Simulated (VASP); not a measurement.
# Which axis? Three views of BaTi₂Bi₂O

BaTi₂Bi₂O, tetragonal, space group P4/mmm (No. 123), a = 4.097 Å and c = 8.533 Å. This is the relaxed structure, by r²SCAN with rVV10 dispersion in VASP.

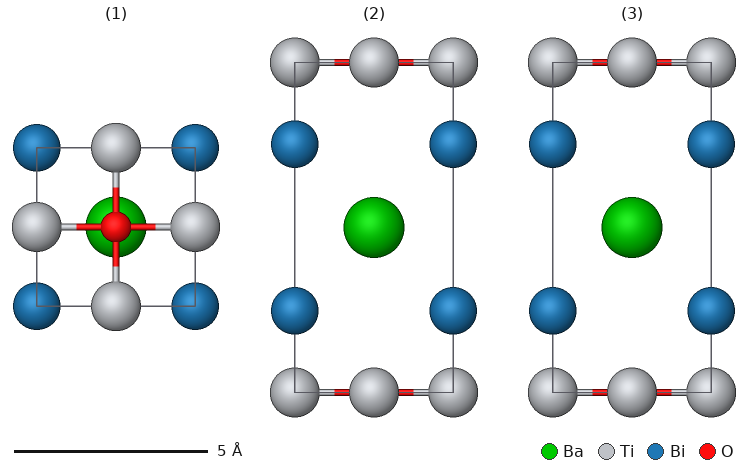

**Which panel looks down c?** Panel (1). Down c the outline of a tetragonal cell is a square, 4.10 Å on a side. The other two show rectangles of 4.10 by 8.53 Å.

Atoms that lie behind one another merge in such a view: the 19 balls drawn show at 11 places down a, 11 places down b and 9 places down c.

Whether BaTi₂Bi₂O takes this structure at room conditions isn't tested here.

Measured cost: 27 min on 4 MPI ranks of AMD EPYC 7R43 (Zen 3), shared host (VASP, cell relaxation, r2SCAN+rVV10, BaTi2Bi2O, 6 atoms, k-mesh 6×6×3, cutoff 520 eV).
